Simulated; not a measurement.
**Single-point calculation of YbZn15S16 (part 1 of 2)**

System: YbZn15S16 (defect cell, 32 atoms in the cell).
Method: DFT PBE+U, scalar-relativistic, plane waves, PAW, Ueff = 6 eV on Yb f, spin-polarised.

The structure derives from a Materials Project entry. It belongs to a series of runs on one base structure; here: search for the state of the open shells. Figures and captions count atoms from 1; the log counts them from 0 in places.

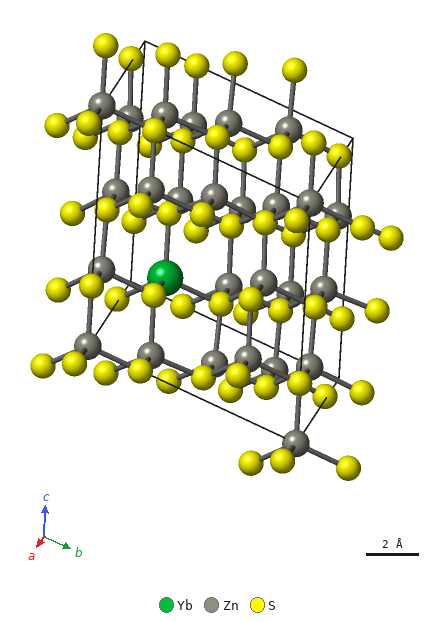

**Figure 1.** The input geometry (ball-and-stick view of the cell of the calculation, seen slightly off an axis; bonded neighbours outside the cell are drawn too). An atom can appear more than once, as a periodic image.

The input:
```yaml
crystal:
  lattice:
    - [5.4423572611, 5.4423572611, 5.4423572611]
    - [-5.4423572611, 5.4423572611, -5.4423572611]
    - [-5.4423572611, -5.4423572611, 5.4423572611]
  atoms:
    - { symbol: Yb, position: [0.5, 0.25, 0.25], spin: 1.0 }
    - { symbol: Zn, position: [0.5, -0.0040816533, 0.5042857873] }
    - { symbol: Zn, position: [0.7542857873, -0.0040816533, 0.25] }
    - { symbol: Zn, position: [0.5, 0.75, 0.75] }
    - { symbol: Zn, position: [0.7540816533, 0.7583674406, 0.5040816533] }
    - { symbol: Zn, position: [0.0, 0.75, 0.25] }
    - { symbol: Zn, position: [0.5, 0.5042857873, -0.0040816533] }
    - { symbol: Zn, position: [0.7540816533, 0.5040816533, 0.7583674406] }
    - { symbol: Zn, position: [0.0083674406, 0.5040816533, 0.5040816533] }
    - { symbol: Zn, position: [0.2459183467, 0.5042857873, 0.25] }
    - { symbol: Zn, position: [0.7542857873, 0.25, -0.0040816533] }
    - { symbol: Zn, position: [0.0, 0.25, 0.75] }
    - { symbol: Zn, position: [0.2459183467, 0.25, 0.5042857873] }
    - { symbol: Zn, position: [-0.0083674406, -0.0042857873, -0.0042857873] }
    - { symbol: Zn, position: [0.2457142127, -0.0042857873, 0.7416325594] }
    - { symbol: Zn, position: [0.2457142127, 0.7416325594, -0.0042857873] }
    - { symbol: S, position: [0.2314275442, -0.0185724558, -0.0185724558] }
    - { symbol: S, position: [0.2488215813, 0.7531227496, 0.25] }
    - { symbol: S, position: [0.5, 0.7531227496, -0.0011784187] }
    - { symbol: S, position: [0.2543011684, 0.5011784187, 0.5011784187] }
    - { symbol: S, position: [0.5, 0.5185724558, 0.25] }
    - { symbol: S, position: [0.7511784187, 0.5011784187, 0.0043011684] }
    - { symbol: S, position: [0.2488215813, 0.25, 0.7531227496] }
    - { symbol: S, position: [0.5, 0.25, 0.5185724558] }
    - { symbol: S, position: [0.7685724558, 0.25, 0.25] }
    - { symbol: S, position: [0.0031227496, 0.25, -0.0011784187] }
    - { symbol: S, position: [0.5, -0.0011784187, 0.7531227496] }
    - { symbol: S, position: [0.7511784187, 0.0043011684, 0.5011784187] }
    - { symbol: S, position: [0.0031227496, -0.0011784187, 0.25] }
    - { symbol: S, position: [0.7456988316, 0.7468772504, 0.7468772504] }
    - { symbol: S, position: [-0.0031227496, 0.7468772504, 0.4956988316] }
    - { symbol: S, position: [-0.0031227496, 0.4956988316, 0.7468772504] }
  host:
    lattice:
      - [0.0, 2.7211786305, 2.7211786305]
      - [2.7211786305, 0.0, 2.7211786305]
      - [2.7211786305, 2.7211786305, 0.0]
    atoms:
      - { symbol: Zn, position: [0.0, 0.0, 0.0] }
      - { symbol: S, position: [0.25, 0.25, 0.25] }
basis:
  ecutwfc: 420
  xc_grid: 2
kpoints:
  mp_grid: { grid: [1, 1, 1], shift: [0.0, 0.0, 0.0] }
hamiltonian:
  xc: pbe
  hubbard: { sites: [{ species: Yb, l: f, u_eff: 6.0 }] }
scf:
  occupations: { method: gaussian, width: 0.02 }
output:
  forces: true
  stress: false
  eigenvalues: true
  populations: true
  hubbard: { sites: [{ species: Yb, l: f }] }
magnetization:
  spin_polarized: true
```

Hardware: 8 threads of Arm Neoverse V2, 24 GiB of memory available, shared host.

Command:
```bash
dft run input.yaml --threads 8 --pin off --max-ram 16384MiB --backend cpu --events-out ev --progress --plain --runs-dir out
```

Log:
```
Yb: projections on atomic orbitals take those of the free atom [Kr 4d10] 4f14 5s2 5p6 5d0 6s2, of charge +0.00 (hamiltonian.pseudopotentials.projection_atoms); the dataset's partial waves leave at most 1.5e-4 of an orbital's norm unspanned inside its sphere
Zn: projections on atomic orbitals take those of the free atom [Ar] 3d10 4s2, of charge +0.00 (hamiltonian.pseudopotentials.projection_atoms); the dataset's partial waves leave at most 6.8e-7 of an orbital's norm unspanned inside its sphere
S: projections on atomic orbitals take those of the free atom [Ne] 3s2 3p4, of charge +0.00 (hamiltonian.pseudopotentials.projection_atoms); the dataset's partial waves leave at most 1.6e-7 of an orbital's norm unspanned inside its sphere
Engine: dft, aarch64-unknown-linux-gnu
Pseudopotentials: kind: paw
Pseudopotential: Yb, paw, valence charge 24, recommended cutoff 420 eV (normal), Yb.paw
Pseudopotential: Zn, paw, valence charge 12, recommended cutoff 420 eV (normal), Zn.paw
Pseudopotential: S, paw, valence charge 6, recommended cutoff 420 eV (normal), S.paw
Functional definition: PBE
  parameter kappa = 0.804
  parameter beta = 0.06672455060314922
  exchange = pbe_x(kappa = kappa, mu = beta*pi^2/3)
  correlation = pbe_c(beta = beta)
Crystal: 32 atoms, lattice volume = 644.794 Å³
Basis set: ecut = 420 eV, 12623 PW (Γ), exchange–correlation on 128×128×128 points (8 copies of the dense FFT grid, shifted against one another)
Bands: 183, of which v1, the nominal top of the filled ones, is band 150 counted from 1 (149 counted from 0)
Symmetry: 24 space group operations
Space group: I-43m (ITA 217), of the structure as read, at distance tolerance 8.6e-5 Å
Magnetic group: BNS 217.78 (UNI 1580), of the structure as read, at distance tolerance 8.6e-5 Å
k-points: 1
Non-local potential: Yb, projectors of the file, l = 0: 3, l = 1: 2, l = 2: 2, l = 3: 3
Non-local potential: Zn, projectors of the file, l = 0: 2, l = 1: 2, l = 2: 3, l = 3: 1
Non-local potential: S, projectors of the file, l = 0: 2, l = 1: 2, l = 2: 2
PAW form: soft (Blöchl's): semilocal exchange-correlation on the pseudo side does not see the compensation charge
PAW one-centre angular grid: Yb, 590 points (default); XC on 64 Gauss nodes
PAW one-centre angular grid: Zn, 590 points (default); XC on 64 Gauss nodes
PAW one-centre angular grid: S, 110 points (default); XC on 64 Gauss nodes
Initial density: superposition of atomic densities (chi_scale 0.1, normalization cell, long waves kept (reshape's long-wave potential 0.17 eV rms))
Starting moments: Σ|m| = 1 μB on 1 of 32 sites
Initial wavefunctions: pseudopotential atomic-orbital guess
Functional: x = pbe(κ = 0.804, μ = 0.2195149727645171), c = pbe(β = 0.06672455060314922)
iter 1 solved again at ethr=2.77e-3 eV; its pass at ethr=3.10e-3 eV (dr2=8.32e0 eV) is discarded
SCF iter   1: F=—  HF=-78041.117186 eV  |F-HF|=—  |Δ(HF+E_count)|=         —  Δρ=2.68e-2 (↑2.28e-2 ↓2.68e-2)  dr2=8.34e0  dr2_m=1.03e0  M=0.000 μB ∫|m|=0.075 μB  β_m=0.30  ethr=2.77e-3  ⟨swp⟩=11.5  Hψ=2668  notcnv=0
preconditioner: auto → Resta (q_TF=auto, 2.402 Å⁻¹)  ε∞=6.2  [insulator: Δε(μ)=1.900 eV  Ē_g=11.087 eV  σ=0.020 eV  W_gap=1.00  n_scr=140 (ndim 8)  ℏωp=25.2 eV  f_vac=0.000  D(μ)=0.00/eV (n_scr^D=0)  ε∞_Penn≈6.2]
spin=Collinear: Resta preconditioning applied to the charge; magnetization (m = ρ↑ − ρ↓) channel mixes plain (no charge-response kernel on spin).
SCF iter   2: F=—  HF=-78039.923867 eV  |F-HF|=—  |Δ(HF+E_count)|=    1.19e0  Δρ=1.59e-2 (↑1.56e-2 ↓1.59e-2)  dr2=3.62e0  dr2_m=4.80e-1  M=0.000 μB ∫|m|=0.089 μB  β_m=0.30  ethr=2.77e-3  ⟨swp⟩=5.0  Hψ=465  notcnv=0
SCF iter   3: F=—  HF=-78039.223796 eV  |F-HF|=—  |Δ(HF+E_count)|=   7.00e-1  Δρ=1.03e-2 (↑6.26e-3 ↓1.03e-2)  dr2=7.20e-1  dr2_m=2.70e-1  M=0.000 μB ∫|m|=0.043 μB  β_m=0.30  ethr=1.21e-3  ⟨swp⟩=2.0  Hψ=490  notcnv=0  defer=56
SCF iter   4: F=—  HF=-78039.185326 eV  |F-HF|=—  |Δ(HF+E_count)|=   3.85e-2  Δρ=5.61e-3 (↑5.61e-3 ↓5.09e-3)  dr2=1.51e-1  dr2_m=1.29e-1  M=0.000 μB ∫|m|=0.046 μB  β_m=0.30  ethr=2.40e-4  ⟨swp⟩=3.0  Hψ=732  notcnv=0  defer=58
SCF iter   5: F=—  HF=-78039.245439 eV  |F-HF|=—  |Δ(HF+E_count)|=   6.01e-2  Δρ=3.81e-3 (↑3.66e-3 ↓3.81e-3)  dr2=4.63e-2  dr2_m=6.86e-2  M=0.000 μB ∫|m|=0.031 μB  β_m=0.30  ethr=5.02e-5  ⟨swp⟩=4.0  Hψ=732  notcnv=0  defer=58
SCF iter   6: F=—  HF=-78039.281131 eV  |F-HF|=—  |Δ(HF+E_count)|=   3.57e-2  Δρ=2.90e-3 (↑2.90e-3 ↓2.12e-3)  dr2=1.07e-2  dr2_m=3.50e-2  M=0.000 μB ∫|m|=0.026 μB  β_m=0.30  ethr=1.54e-5  ⟨swp⟩=2.0  Hψ=616  notcnv=0  defer=58
SCF iter   7: F=—  HF=-78039.289754 eV  |F-HF|=—  |Δ(HF+E_count)|=   8.62e-3  Δρ=1.97e-3 (↑1.97e-3 ↓1.65e-3)  dr2=3.29e-3  dr2_m=1.85e-2  M=0.000 μB ∫|m|=0.019 μB  β_m=0.30  ethr=3.58e-6  ⟨swp⟩=3.0  Hψ=568  notcnv=0  defer=56
Mixer restart at iter 7: flushing history
spin-set hold released at iteration 7 (site moments contracting): the magnetisation degrees of freedom join the quasi-Newton model from the next iteration; the mixer history was flushed
SCF iter   8: F=—  HF=-78039.293118 eV  |F-HF|=—  |Δ(HF+E_count)|=   3.36e-3  Δρ=1.37e-3 (↑1.37e-3 ↓1.25e-3)  dr2=1.58e-3  dr2_m=9.75e-3  M=0.000 μB ∫|m|=0.014 μB  β_m=0.65  ethr=1.10e-6  ⟨swp⟩=2.0  Hψ=382  notcnv=0  defer=54
SCF iter   9: F=—  HF=-78039.299660 eV  |F-HF|=—  |Δ(HF+E_count)|=   6.54e-3  Δρ=3.88e-4 (↑3.88e-4 ↓3.43e-4)  dr2=2.85e-3  dr2_m=3.43e-6  M=0.000 μB ∫|m|=0.001 μB  β_m=0.45  ethr=5.27e-7  ⟨swp⟩=3.0  Hψ=634  notcnv=0  defer=54
SCF iter  10: F=—  HF=-78039.298143 eV  |F-HF|=—  |Δ(HF+E_count)|=   1.52e-3  Δρ=7.73e-5 (↑7.66e-5 ↓7.73e-5)  dr2=1.91e-4  dr2_m=8.65e-7  M=0.000 μB ∫|m|=0.001 μB  β_m=0.66  ethr=5.27e-7  ⟨swp⟩=3.0  Hψ=683  notcnv=0  defer=54
SCF iter  11: F=—  HF=-78039.298323 eV  |F-HF|=—  |Δ(HF+E_count)|=   1.80e-4  Δρ=4.38e-5 (↑4.22e-5 ↓4.38e-5)  dr2=7.00e-5  dr2_m=1.21e-7  M=0.000 μB ∫|m|=0.001 μB  β_m=0.83  ethr=6.35e-8  ⟨swp⟩=2.0  Hψ=562  notcnv=0  defer=54
SCF iter  12: F=—  HF=-78039.298796 eV  |F-HF|=—  |Δ(HF+E_count)|=   4.73e-4  Δρ=4.01e-5 (↑4.01e-5 ↓3.97e-5)  dr2=2.44e-5  dr2_m=4.52e-9  M=0.000 μB ∫|m|=0.000 μB  β_m=0.68  ethr=2.33e-8  ⟨swp⟩=2.0  Hψ=610  notcnv=0  defer=54
SCF iter  13: F=—  HF=-78039.298794 eV  |F-HF|=—  |Δ(HF+E_count)|=   1.93e-6  Δρ=1.09e-5 (↑8.89e-6 ↓1.09e-5)  dr2=3.60e-6  dr2_m=1.53e-8  M=0.000 μB ∫|m|=0.000 μB  β_m=0.84  ethr=8.12e-9  ⟨swp⟩=2.0  Hψ=612  notcnv=0  defer=54
SCF iter  14: F=—  HF=-78039.298799 eV  |F-HF|=—  |Δ(HF+E_count)|=   5.03e-6  Δρ=2.35e-6 (↑2.32e-6 ↓2.35e-6)  dr2=2.69e-7  dr2_m=1.35e-10  M=0.000 μB ∫|m|=0.000 μB  β_m=0.81  ethr=1.20e-9  ⟨swp⟩=2.0  Hψ=612  notcnv=0  defer=54
SCF iter  15: F=-78039.298799 eV  HF=-78039.298799 eV  |F-HF|=1.20e-8  |Δ(HF+E_count)|=   3.67e-7  Δρ=8.24e-7 (↑8.24e-7 ↓7.20e-7)  dr2=1.45e-8  dr2_m=4.95e-11  M=0.000 μB ∫|m|=0.000 μB  ethr=3.33e-11  ⟨swp⟩=16.0  Hψ=2504  notcnv=0
SCF 1 converged in 15 iterations: F = -78039.298799 eV  dr2 = 1.45e-8
  greatest PAW one-centre occupation: 0.996 electrons in one spin orbital (limit 2), on the Yb atom at site 0 (counted from 0), in its partial waves of l = 0
```

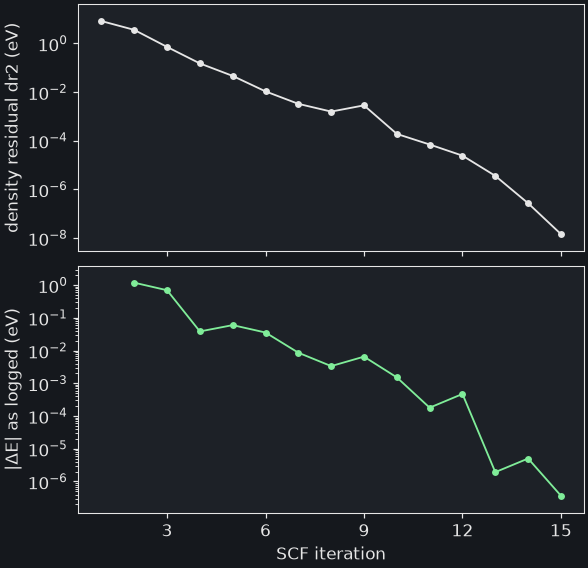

**Figure 2.** Convergence of the self-consistent field: density residual dr2 and size of the energy change against the SCF iteration. The residual falls almost steadily, with no more than small rises.

```
iteration 15: the least curvature of the free energy that was read at this close is 0.888 (0.888 in the run's own bands): not negative
WARN: the starting moments were not kept: the SCF closed with an absolute magnetisation of 1.5e-5 μB, where they sum to 1 μB in size (1 site). That is at most 0.1 of that sum. Measured as dr2_m measures the in/out step, that magnetisation stands 1.3e-11 eV from none, at or under the dr2_threshold of 1.0e-7 eV: it is no larger than a step whose dr2_m would equal this threshold. The system may hold no moment; this SCF shows only that its start led to no more than that. To try another start: raise the starting moments (crystal.atoms[].spin, magnetization.per_species, magnetization.initial_magnetization, or on a non-collinear deck that types none of these the spinor_matrix: blocks that start its atoms; where the total moment is fixed, keep their sum and leave initial_magnetization as it is; typed ones take the place of any that the run laid by itself, positive ones on a crystal's lanthanoids without a Hubbard term where scf.initial_density.shell_occupations: [] is typed) or, if the notice of its spin-set hold's release reads "site moments contracting" or "site moments show no strong build", lengthen the hold (scf.mixing.spin_hold: { on: { confirm: 4 } }). Each may lead to a state that holds a moment. A second SCF, from the converged charge density, with the starting moments and any scf.initial_density.shell_occupations laid on it anew, would have followed, and was not run: the deck does not ask for one (magnetization.retry_lost_moments is false, the default). To let it run, set magnetization.retry_lost_moments: true and run the deck again, where that key's refused combinations let it; where memory then withholds it, that run's warning says so.
SCF converged after 15 iterations
Magnetization: 0.0000 μB (150.0000 up, 150.0000 down)
Absolute magnetization: 0.0000 μB (∫|ρ↑−ρ↓|, with the PAW one-centre terms)
Spin contamination: 0.0000 ħ² per cell (⟨S²⟩ above its minimum at these occupations)
Per-site moments (μB) at R_I (Å): [(-1.6788545861641958e-6, 1.0443188041031946), (2.1176053400073607e-8, 0.963874968503463), (2.1176053460814965e-8, 0.963874968503463), (1.6510517469688494e-8, 0.9635398859101628), (2.1176053267553714e-8, 0.9638749685034631), (1.6510517374180526e-8, 0.9635398859101626), (2.117605345534695e-8, 0.9638749685034625), (2.11760536771918e-8, 0.9638749685034631), (2.1176053675760246e-8, 0.9638749685034624), (2.1176053587211048e-8, 0.9638749685034625), (2.1176053443601134e-8, 0.9638749685034628), (1.6510517569692867e-8, 0.9635398859101628), (2.1176053503624784e-8, 0.9638749685034628), (2.1176053358976534e-8, 0.9638749685034628), (2.1176053408566766e-8, 0.9638749685034625), (2.117605334046073e-8, 0.9638749685034624), (-2.03591063951009e-7, 0.9708689896085321), (-5.979691708137122e-8, 0.9635398859101634), (-5.979691690435412e-8, 0.9635398859101634), (-5.979691691605175e-8, 0.9635398859101629), (-2.0359106381074323e-7, 0.9708689896085321), (-5.979691688839782e-8, 0.9635398859101634), (-5.979691692180673e-8, 0.9635398859101634), (-2.0359106373478563e-7, 0.9708689896085321), (-2.0359106399101886e-7, 0.9708689896085323), (-5.979691704154423e-8, 0.9635398859101634), (-5.979691703026862e-8, 0.9635398859101634), (-5.979691710042335e-8, 0.9635398859101632), (-5.979691704289885e-8, 0.9635398859101634), (-5.979691706662842e-8, 0.9635398859101628), (-5.97969170166949e-8, 0.9635398859101626), (-5.979691694688335e-8, 0.9635398859101628)]
Free energy (F): -78039.298799 eV
Harris-Foulkes:  -78039.298799 eV  (|F-HF|=1.20e-8)
Internal energy: -78039.298799 eV  (E = F + TS)
E sigma→0 (E₀):  -78039.298799 eV
Fermi energy:    7.242718 eV
```

Cost: the PBE+U single point behind this (32 atoms in its input) took 6.5 s of wall time on 8 threads of Arm Neoverse V2. The machine was shared, so the time is rough. The program was a development build.
